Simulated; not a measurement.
# NaI: thermal expansion from first principles

NaI in the cubic space group Fm3̄m; a = 6.260 Å. Computed with LDA phonons in the quasi-harmonic approximation.

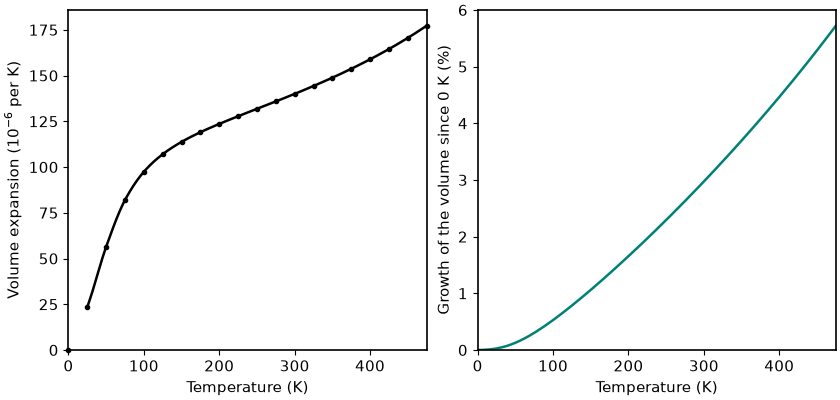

At 300 K the volume grows by 140.0 × 10⁻⁶ per kelvin, which is 46.7 × 10⁻⁶ for a length. From 0 to 475 K the volume grows by 5.72 % in all. The quasi-harmonic approximation behind this lets the phonons depend on the volume and on nothing else, which fails near melting.

Wall times in the study that this comes from, which may hold more runs than are used here (unnamed code, LDA, NaI, 2 atoms), all on 4 threads of Arm Neoverse V2, shared host:

| run | k-mesh | cutoff | q-mesh | runs | wall time |
| --- | --- | --- | --- | --- | --- |
| SCF | 6×6×6 | 420 eV | – | 1 | 0.93 s |
| cell relaxation | 6×6×6 | 420 eV | – | 2 | 1.4 to 2.5 s each |
| cell relaxation | 8×8×8 | 420 eV | – | 1 | 2.1 s |
| cell relaxation | 8×8×8 | 550 eV | – | 1 | 1.8 s |
| DFPT phonons and thermal expansion | 8×8×8 | 550 eV | 4×4×4 | 1 | 21 min |
